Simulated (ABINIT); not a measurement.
## CsH (Pm-3m): G0W0 in ABINIT against the exchange cutoff

How does the gap of CsH (Pm-3m) converge in the exchange cutoff?

Calculated with ABINIT 10.8.3; LDA and many-body steps on it, plane waves.

## Step 1: Starting point

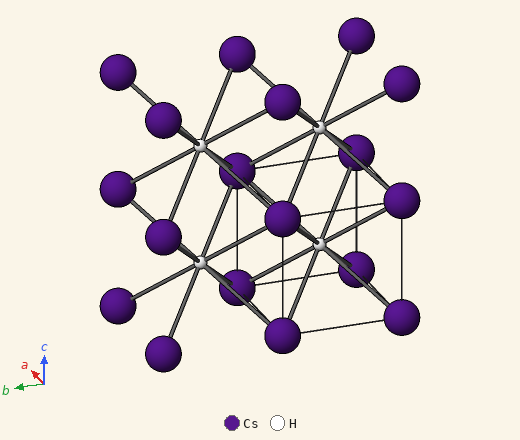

The cell as given, from a free direction (caesium purple, hydrogen white). 1×2×2 cells are drawn. Some periodic images of atoms are drawn too.

The cell and positions are those that the Materials Project relaxed with its own functionals (PBE, PBE+U or r2SCAN), kept fixed. Spin-orbit coupling is left out unless a step names it.

## Step 2: Screening, 4×4×4 mesh, 27 bands, screening to 106.1 eV

This step: ABINIT 10.8.3; RPA screening on LDA, plane waves, norm-conserving pseudopotentials.

The RPA dielectric matrix is built and inverted for each q.

Contents of run.abi:

```
acell 3*1.0 Angstrom
rprim 
  3.818408540000 0.000000000000 0.000000000000
  0.000000000000 3.818408540000 0.000000000000
  0.000000000000 0.000000000000 3.818408540000
ntypat 2
znucl 55 1
natom 2
typat 1 2
xred 
  0.000000000000 0.000000000000 0.000000000000
  0.500000000000 0.500000000000 0.500000000000
pp_dirpath "pseudos"
pseudos "Cs.upf, H.upf"
ecut 31
ngkpt 4 4 4
nshiftk 1
shiftk 0 0 0
kptopt 1
chksymbreak 0
istwfk *1
occopt 1
irdwfk 1
optdriver 3
nband 27
ecuteps 3.9
inclvkb 2
awtr 1
symchi 1
indata_prefix "in"
outdata_prefix "out"
tmpdata_prefix "tmp"
```

Command:

```bash
OMP_NUM_THREADS=1 mpirun -n 4 abinit run.abi > log
```

The program printed:

```text
.Version 10.8.3 of ABINIT. v10.8.2 released Aug 2026.

 Symmetries : space group Pm -3 m (#221); Bravais cP (primitive cubic)
[... echo of the input left out ...]
== DATASET  1 ==================================================================
-   mpi_nproc: 4, omp_nthreads: 1 (-1 if OMP is not activated)

--- !DatasetInfo
iteration_state: {dtset: 1, }
dimensions: {natom: 2, nkpt: 10, mband: 27, nsppol: 1, nspinor: 1, nspden: 1, mpw: 3136, }
cutoff_energies: {ecut:  31.0, pawecutdg:  -1.0, }
electrons: {nelect:   1.00000000E+01, charge:   0.00000000E+00, occopt:   1.00000000E+00, tsmear:   1.00000000E-02, }

 SCREENING: Calculation of the susceptibility and dielectric matrices

 Based on a program developped by R.W. Godby, V. Olevano, G. Onida, and L. Reining.
 Incorporated in ABINIT by V. Olevano, G.-M. Rignanese, and M. Torrent.
.Using double precision arithmetic ; gwpc =  8

[... cell and pseudopotentials left out ...]
--------------------------------------------------------------------------------

 ==== K-mesh for the wavefunctions ====
 Number of points in the irreducible wedge :    10
[... list of points left out ...]
 Together with 48 symmetry operations and time-reversal symmetry
 yields    64 points in the full Brillouin Zone.

 ==== Q-mesh for the screening function ====
 Number of points in the irreducible wedge :    10
[... list of points left out ...]
 Together with 48 symmetry operations and time-reversal symmetry
 yields    64 points in the full Brillouin Zone.

 setmesh: FFT mesh size selected  =    25x   25x   25
          total number of points  =        15625

 vcoul_init : cutoff-mode = AUXILIARY_FUNCTION
 q-points for optical limit:   1
     1)      0.000010    0.000020    0.000030

- screening: taking advantage of time-reversal symmetry
- Maximum band index for partially occupied states nbvw = 5
- Remaining bands to be divided among processors   nbcw = 22
- Number of bands treated by each node ~5

 Number of electrons calculated from density =   10.0000; Expected =   10.0000
 average of density, n =  0.026617
 r_s =    2.0777
 omega_plasma =   15.7374 [eV]

 calculating chi0 at frequencies [eV] :
  1    0.000000E+00    0.000000E+00
  2    0.000000E+00    1.573743E+01

--------------------------------------------------------------------------------
  q-point number  1        q = ( 0.000000, 0.000000, 0.000000) [r.l.u.]
--------------------------------------------------------------------------------
[... chi0 elements left out ...]
 For q-point:  0.000010 0.000020 0.000030
  dielectric constant =   3.8240
  dielectric constant without local fields =   4.3476

  Average fulfillment of the sum rule on Im[epsilon] for q-point    1 :     51.74  [%]
[... wings left out ...]
  q-point number  2        q = ( 0.250000, 0.000000, 0.000000) [r.l.u.]
--------------------------------------------------------------------------------
[... chi0 elements left out ...]
  Average fulfillment of the sum rule on Im[epsilon] for q-point    2 :     87.04  [%]

 [... 8 further q-points ...]
```

It took 3.6 s on 4 MPI ranks of Arm Neoverse V2, shared host; peak memory 0.46 GiB; 14 s of CPU time.

This step gave:

| Property | Result |
| --- | --- |
| ε∞ with local fields, on this mesh, along the program's q direction | 3.824 |
| the same without local fields | 4.348 |
| plasma frequency | 15.74 eV |
| plane waves in the screening matrix | 147 |

Local fields lower ε∞ by 12 %. On a Γ-centred mesh this coarse the value itself is usually too large, while a short band sum pulls it down.

## Step 3: 3.1 Ha

This step: G0W0 on LDA, plane waves, norm-conserving pseudopotentials.

run.abi: that of step 2 with these lines changed.

```diff
@@ -23,8 +23,19 @@
 irdwfk 1
-optdriver 3
+optdriver 4
 nband 27
+gwcalctyp 0
+ecutsigx 3.1
+symsigma 1
+nkptgw 3
+kptgw 
+  0.5000000000 0.5000000000 0.5000000000
+  0.5000000000 0.0000000000 0.0000000000
+  0.0000000000 0.0000000000 0.0000000000
+bdgw 
+  2 8
+  3 7
+  2 7
 ecuteps 3.9
-inclvkb 2
-awtr 1
-symchi 1
+irdscr 1
+ppmodel 1
 indata_prefix "in"
```

The program printed:

```text
.Version 10.8.3 of ABINIT. v10.8.2 released Aug 2026.

 Symmetries : space group Pm -3 m (#221); Bravais cP (primitive cubic)
[... echo of the input left out ...]
== DATASET  1 ==================================================================
-   mpi_nproc: 4, omp_nthreads: 1 (-1 if OMP is not activated)

--- !DatasetInfo
iteration_state: {dtset: 1, }
dimensions: {natom: 2, nkpt: 10, mband: 27, nsppol: 1, nspinor: 1, nspden: 1, mpw: 3136, }
cutoff_energies: {ecut:  31.0, pawecutdg:  -1.0, }
electrons: {nelect:   1.00000000E+01, charge:   0.00000000E+00, occopt:   1.00000000E+00, tsmear:   1.00000000E-02, }

 SIGMA: Calculation of the GW corrections

 Based on a program developped by R.W. Godby, V. Olevano, G. Onida, and L. Reining.
 Incorporated in ABINIT by V. Olevano, G.-M. Rignanese, and M. Torrent.
.Using double precision arithmetic ; gwpc =  8

[... cell and pseudopotentials left out ...]
--------------------------------------------------------------------------------

 ==== K-mesh for the wavefunctions ====
 Number of points in the irreducible wedge :    10
[... list of points left out ...]
 Together with 48 symmetry operations and time-reversal symmetry
 yields    64 points in the full Brillouin Zone.

 ==== Q-mesh for screening function ====
 Number of points in the irreducible wedge :    10
[... list of points left out ...]
 Together with 48 symmetry operations and time-reversal symmetry
 yields    64 points in the full Brillouin Zone.

 vcoul_init : cutoff-mode = AUXILIARY_FUNCTION
 q-points for optical limit:   1
     1)      0.000010    0.000020    0.000030
 setmesh: FFT mesh size selected  =    24x   24x   24
          total number of points  =        13824

 Number of electrons calculated from density =   10.0000; Expected =   10.0000
 average of density, n =  0.026617
 r_s =    2.0777
 omega_plasma =   15.7374 [eV]

 === KS Band Gaps ===
  >>>> For spin  1
   Minimum direct gap =   2.4881 [eV], located at k-point      :   0.5000  0.5000  0.5000
   Fundamental gap    =   2.2974 [eV], Top of valence bands at :   0.5000  0.5000  0.5000
                                       Bottom of conduction at :   0.5000  0.0000  0.0000
 SIGMA fundamental parameters:
 PLASMON POLE MODEL  1
 number of plane-waves for SigmaX                   93
 number of plane-waves for SigmaC and W             93
 number of plane-waves for wavefunctions          3071
 number of bands                                    27
 number of independent spin polarizations            1
 number of spinorial components                      1
 number of k-points in IBZ                          10
 number of q-points in IBZ                          10
 number of symmetry operations                      48
 number of k-points in BZ                           64
 number of q-points in BZ                           64
 number of frequencies for dSigma/dE                 9
 frequency step for dSigma/dE [eV]                0.25
 number of omega for Sigma on real axis              0
 max omega for Sigma on real axis  [eV]           0.00
 zcut for avoiding poles [eV]                     0.10

 EPSILON^-1 parameters (SCR file):
 dimension of the eps^-1 matrix on file            147
 dimension of the eps^-1 matrix used                93
 number of plane-waves for wavefunctions          3071
 number of bands                                    27
 number of q-points in IBZ                          10
 number of frequencies                               2
 number of real frequencies                          1
 number of imag frequencies                          1

 matrix elements of self-energy operator (all in [eV])

 Perturbative Calculation

--- !SelfEnergy_ee
iteration_state: {dtset: 1, }
kpoint     : [   0.500,    0.500,    0.500, ]
spin       : 1
KS_gap     :    2.488
QP_gap     :    4.348
Delta_QP_KS:    1.860
data: !SigmaeeData |
     Band     E0 <VxcDFT>   SigX SigC(E0)      Z dSigC/dE  Sig(E)    E-E0       E
        2  -6.265 -12.525 -16.929   3.097   0.777  -0.287 -13.541  -1.016  -7.280
        3  -6.265 -12.525 -16.929   3.097   0.777  -0.287 -13.541  -1.016  -7.280
        4  -6.265 -12.525 -16.929   3.097   0.777  -0.287 -13.541  -1.016  -7.280
        5   2.652  -9.762 -12.717   2.084   0.776  -0.288 -10.438  -0.676   1.977
        6   5.141  -7.818  -3.625  -2.764   0.829  -0.207  -6.634   1.184   6.325
        7   5.141  -7.818  -3.625  -2.764   0.829  -0.207  -6.634   1.184   6.325
[...]
--- !SelfEnergy_ee
iteration_state: {dtset: 1, }
kpoint     : [   0.500,    0.000,    0.000, ]
spin       : 1
KS_gap     :    2.559
QP_gap     :    4.493
Delta_QP_KS:    1.933
data: !SigmaeeData |
     Band     E0 <VxcDFT>   SigX SigC(E0)      Z dSigC/dE  Sig(E)    E-E0       E
[...]
--- !SelfEnergy_ee
iteration_state: {dtset: 1, }
kpoint     : [   0.000,    0.000,    0.000, ]
spin       : 1
KS_gap     :    5.220
QP_gap     :    7.515
Delta_QP_KS:    2.295
data: !SigmaeeData |
     Band     E0 <VxcDFT>   SigX SigC(E0)      Z dSigC/dE  Sig(E)    E-E0       E
[...]
5   0.539  -8.712 -12.210   2.408   0.769  -0.301  -9.550  -0.838  -0.299
        6   5.759  -8.498  -3.684  -3.046   0.824  -0.213  -7.040   1.457   7.216
        7   5.759  -8.498  -3.684  -3.046   0.824  -0.213  -7.040   1.457   7.216

== END DATASET(S) ==============================================================
================================================================================

 -outvars: echo values of variables after computation  --------
           etotal      0.0000000000E+00
            nband          27
             nkpt          10
          spgroup         221
 [... the other variables as echoed above ...]

 Calculation completed.
```

Run time: 2.7 s. Hardware: 4 MPI ranks; peak memory 0.11 GiB.

This step gave:

| Quantity | Value |
| --- | --- |
| G0W0 gap on the points computed | 4.223 eV |
| starting gap on the mesh | 2.297 eV |
| k of the valence top | 0.5, 0.5, 0.5 |
| k of the conduction bottom | 0.5, 0, 0 |
| Z at the valence top | 0.776 |
| Z at the conduction bottom | 0.83 |
| least direct G0W0 gap on the computed points | 4.348 eV |

## Step 4: 6.2 Ha

run.abi: that of step 3 with these lines changed.

```diff
@@ -26,3 +26,3 @@
 gwcalctyp 0
-ecutsigx 3.1
+ecutsigx 6.2
 symsigma 1
```

The program printed:

```text
.Version 10.8.3 of ABINIT. v10.8.2 released Aug 2026.

 Symmetries : space group Pm -3 m (#221); Bravais cP (primitive cubic)
[... echo of the input left out ...]
== DATASET  1 ==================================================================
-   mpi_nproc: 4, omp_nthreads: 1 (-1 if OMP is not activated)

--- !DatasetInfo
iteration_state: {dtset: 1, }
dimensions: {natom: 2, nkpt: 10, mband: 27, nsppol: 1, nspinor: 1, nspden: 1, mpw: 3136, }
cutoff_energies: {ecut:  31.0, pawecutdg:  -1.0, }
electrons: {nelect:   1.00000000E+01, charge:   0.00000000E+00, occopt:   1.00000000E+00, tsmear:   1.00000000E-02, }

 SIGMA: Calculation of the GW corrections

 Based on a program developped by R.W. Godby, V. Olevano, G. Onida, and L. Reining.
 Incorporated in ABINIT by V. Olevano, G.-M. Rignanese, and M. Torrent.
.Using double precision arithmetic ; gwpc =  8

[... cell and pseudopotentials left out ...]
--------------------------------------------------------------------------------

 ==== K-mesh for the wavefunctions ====
 Number of points in the irreducible wedge :    10
[... list of points left out ...]
 Together with 48 symmetry operations and time-reversal symmetry
 yields    64 points in the full Brillouin Zone.

 ==== Q-mesh for screening function ====
 Number of points in the irreducible wedge :    10
[... list of points left out ...]
 Together with 48 symmetry operations and time-reversal symmetry
 yields    64 points in the full Brillouin Zone.

 vcoul_init : cutoff-mode = AUXILIARY_FUNCTION
 q-points for optical limit:   1
     1)      0.000010    0.000020    0.000030
 setmesh: FFT mesh size selected  =    27x   27x   27
          total number of points  =        19683

 Number of electrons calculated from density =   10.0000; Expected =   10.0000
[...]
number of plane-waves for wavefunctions          3071
 number of bands                                    27
 number of q-points in IBZ                          10
 number of frequencies                               2
 number of real frequencies                          1
 number of imag frequencies                          1

 matrix elements of self-energy operator (all in [eV])

 Perturbative Calculation

--- !SelfEnergy_ee
iteration_state: {dtset: 1, }
kpoint     : [   0.500,    0.500,    0.500, ]
spin       : 1
KS_gap     :    2.488
QP_gap     :    4.359
Delta_QP_KS:    1.870
data: !SigmaeeData |
     Band     E0 <VxcDFT>   SigX SigC(E0)      Z dSigC/dE  Sig(E)    E-E0       E
        2  -6.265 -12.525 -17.184   3.087   0.775  -0.291 -13.743  -1.218  -7.483
        3  -6.265 -12.525 -17.184   3.087   0.775  -0.291 -13.743  -1.218  -7.483
        4  -6.265 -12.525 -17.184   3.087   0.775  -0.291 -13.743  -1.218  -7.483
[...]
--- !SelfEnergy_ee
iteration_state: {dtset: 1, }
kpoint     : [   0.500,    0.000,    0.000, ]
spin       : 1
KS_gap     :    2.559
QP_gap     :    4.538
Delta_QP_KS:    1.979
data: !SigmaeeData |
     Band     E0 <VxcDFT>   SigX SigC(E0)      Z dSigC/dE  Sig(E)    E-E0       E
[...]
--- !SelfEnergy_ee
iteration_state: {dtset: 1, }
kpoint     : [   0.000,    0.000,    0.000, ]
spin       : 1
KS_gap     :    5.220
QP_gap     :    7.481
Delta_QP_KS:    2.261
data: !SigmaeeData |
     Band     E0 <VxcDFT>   SigX SigC(E0)      Z dSigC/dE  Sig(E)    E-E0       E
[...]
6   5.759  -8.498  -3.785  -3.040   0.824  -0.214  -7.119   1.378   7.137
        7   5.759  -8.498  -3.785  -3.040   0.824  -0.214  -7.119   1.378   7.137

== END DATASET(S) ==============================================================
================================================================================

 -outvars: echo values of variables after computation  --------
           etotal      0.0000000000E+00
            nband          27
             nkpt          10
          spgroup         221
 [... the other variables as echoed above ...]

 Calculation completed.
```

The job ended after 3.4 s (4 MPI ranks; peak memory 0.45 GiB; 13 s of CPU time).

Numbers from this step:

```
G0W0 gap on the points computed              : 4.233 eV
starting gap on the mesh                     : 2.297 eV
k of the valence top                         : 0.5, 0.5, 0.5
k of the conduction bottom                   : 0.5, 0, 0
Z at the valence top                         : 0.775
Z at the conduction bottom                   : 0.83
least direct G0W0 gap on the computed points : 4.359 eV
```

(Continued in part 2 of 2.)

[Paths, hosts, dates, memory and timing lines, banners, echoed tables and standing remarks are left out of the program output.]

[Logs are printed without paths, hosts, clocks, repeated set-up lines and the standing remarks that a program may print on its own settings, such as how far it seeks lower states.]

[Runs of the session that timed out or met a known fault of the program may be left out.]

[Hosts, paths, dates, database ids (printed as entryN), source tags and the programs' standing remarks are cut or masked in the printed files.]

[G0W0 gaps are taken among the corrected bands and points alone; a level outside them can change the order at an edge.]

[Where the unnamed code stands beside ABINIT at settings called matched, ABINIT's density can come from a denser mesh and the files from another edition; pairs whose starting gaps differed by over 0.03 eV were left out, so agreement reads better than it is.]
